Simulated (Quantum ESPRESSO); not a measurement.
# X-ray absorption near the Ti K edge of TiNi with and without a core hole

TiNi (space group Pm3̄m, No. 221), a = 3.015 Å. Nearest to the absorbing atom are eight Ni at 2.61 Å and six Ti at 3.02 Å. The Ti K edge was computed with LDA in Quantum ESPRESSO's XSpectra, from dipole transitions into the empty bands. Each line is drawn as a Lorentzian of 0.47 eV half width that widens to 1.75 eV at 25 eV.

Both curves are for the same site and scaled to the same mean over the first 20 eV, so a change of the whole doesn't show. Each counts energy from its own Fermi level.

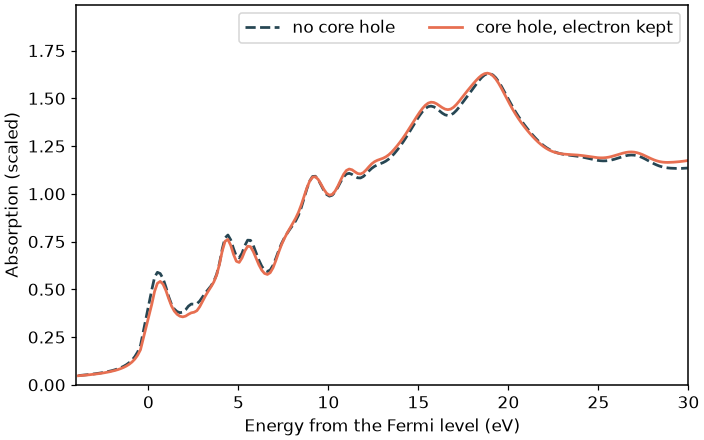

Point by point the curves differ by up to 5 % of the greatest height. In a metal the hole can pull levels below the Fermi level, where they fill and no longer absorb. A strong maximum stays near 15.7 eV. Quadrupole transitions into the 3d states, which add to the pre-edge, are left out. The holes repeat every 6.0 Å, close enough that they may still act on each other. The run started from a magnetic order, but its moments vanished.

What the underlying runs cost (TiNi, cutoff 42 Ry), all on 4 MPI ranks of Arm Neoverse V2, shared host:

| program | run | level | atoms | k-mesh | core hole | wall time |
| --- | --- | --- | --- | --- | --- | --- |
| Quantum ESPRESSO's pw.x | SCF | LDA, spin-polarised | 2 | 9×9×9 | – | 5.5 s |
| Quantum ESPRESSO's xspectra.x | absorption spectrum | LDA | 2 | 8×8×8 | – | 14 s |
| Quantum ESPRESSO's pw.x | SCF | LDA, spin-polarised | 16 | 4×4×4 | XCH | 3.6 min |
| Quantum ESPRESSO's xspectra.x | absorption spectrum | LDA | 16 | 4×4×4 | XCH | 1.8 min |

Each time is that of one step. Some steps read the files of earlier runs, which need not all be listed here.

[This study's Quantum ESPRESSO runs used version 7.5.]
